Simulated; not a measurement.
# Phonon branches of ZnCu

ZnCu in the cubic space group Pm3̄m, with a = 2.908 Å. The phonons were computed with PBEsol by linear response on a 4 × 4 × 4 mesh of wavevectors (a plane-wave cutoff of 420 eV and 16 × 16 × 16 k-points), at the computed lattice constants. The density of states is smoothed a little.

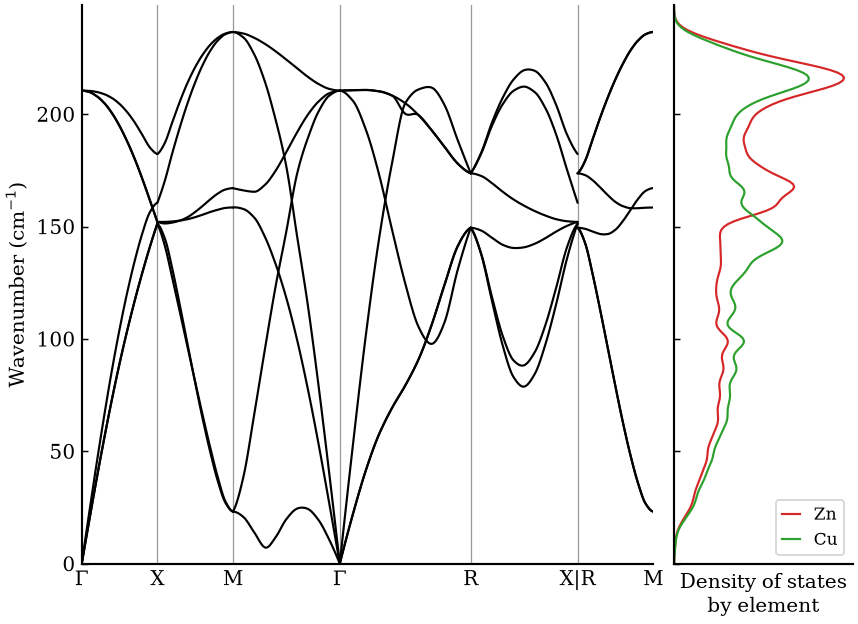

With two atoms in the primitive cell there are six branches, three of them acoustic. Half of the modes lie below 157 cm⁻¹, and the density of states is highest near 216 cm⁻¹. At 300 K the thermal energy kT corresponds to 209 cm⁻¹; the harmonic heat capacity then reaches 95 % of the classical 3R per mole of atoms. The zero-point energy comes to 27.6 meV per atom.

Measured cost: 8.4 min on 4 threads of Arm Neoverse V1, shared host (DFPT phonons, PBEsol, ZnCu, 2 atoms, k-mesh 16×16×16, cutoff 420 eV, q-mesh 4×4×4).
